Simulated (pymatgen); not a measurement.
# V₂CoS₄: X-ray and neutron lines compared

V₂CoS₄ (space group C2/m, No. 12), with a = 12.239 Å, b = 3.262 Å, c = 5.812 Å and β = 116.6° (computed by DFT). Both patterns were computed from this one structure by kinematic theory, for Mo Kα₁ radiation (0.7093 Å) and neutrons of 2.0775 Å (nuclear scattering alone). The axis Q = 4π sin θ/λ doesn’t depend on the wavelength, so lines of the same planes stand at the same place.

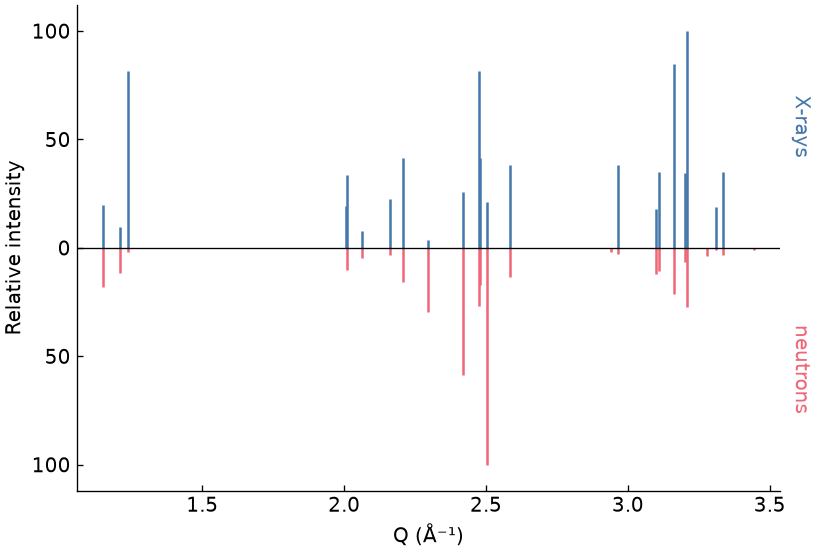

In the range that both cover, (511̄) (d = 1.957 Å) is the strongest line with X-rays and (311̄) (d = 2.509 Å) with neutrons. (311̄) goes from 21 % with X-rays to 100 % with neutrons. (201̄) goes from 82 % with X-rays to 2 % with neutrons. X-rays scatter from electrons, so Co with 27 of them outweighs S with 16, and the atoms' scattering falls off towards high Q. Neutrons scatter from nuclei, without such a fall-off, and with scattering lengths that have nothing to do with the number of electrons: 2.5 fm for Co, −0.4 fm for V and 2.8 fm for S. The negative sign of V means a phase opposite to that of the other nuclei. The X-ray pattern was computed with B factors of 1.2 to 1.3 Å², the neutron pattern with the atoms at rest. Both patterns are scaled to their strongest line in the range shown; lines under about 2 % are missing. Whether V₂CoS₄ takes this structure at room conditions isn't tested here.

What the underlying runs cost (pymatgen, V2CoS4), all on 1 thread of Arm Neoverse V2, shared host:

| run | wall time |
| --- | --- |
| X-ray powder pattern | 1.1 s |
| neutron powder pattern | 1.1 s |
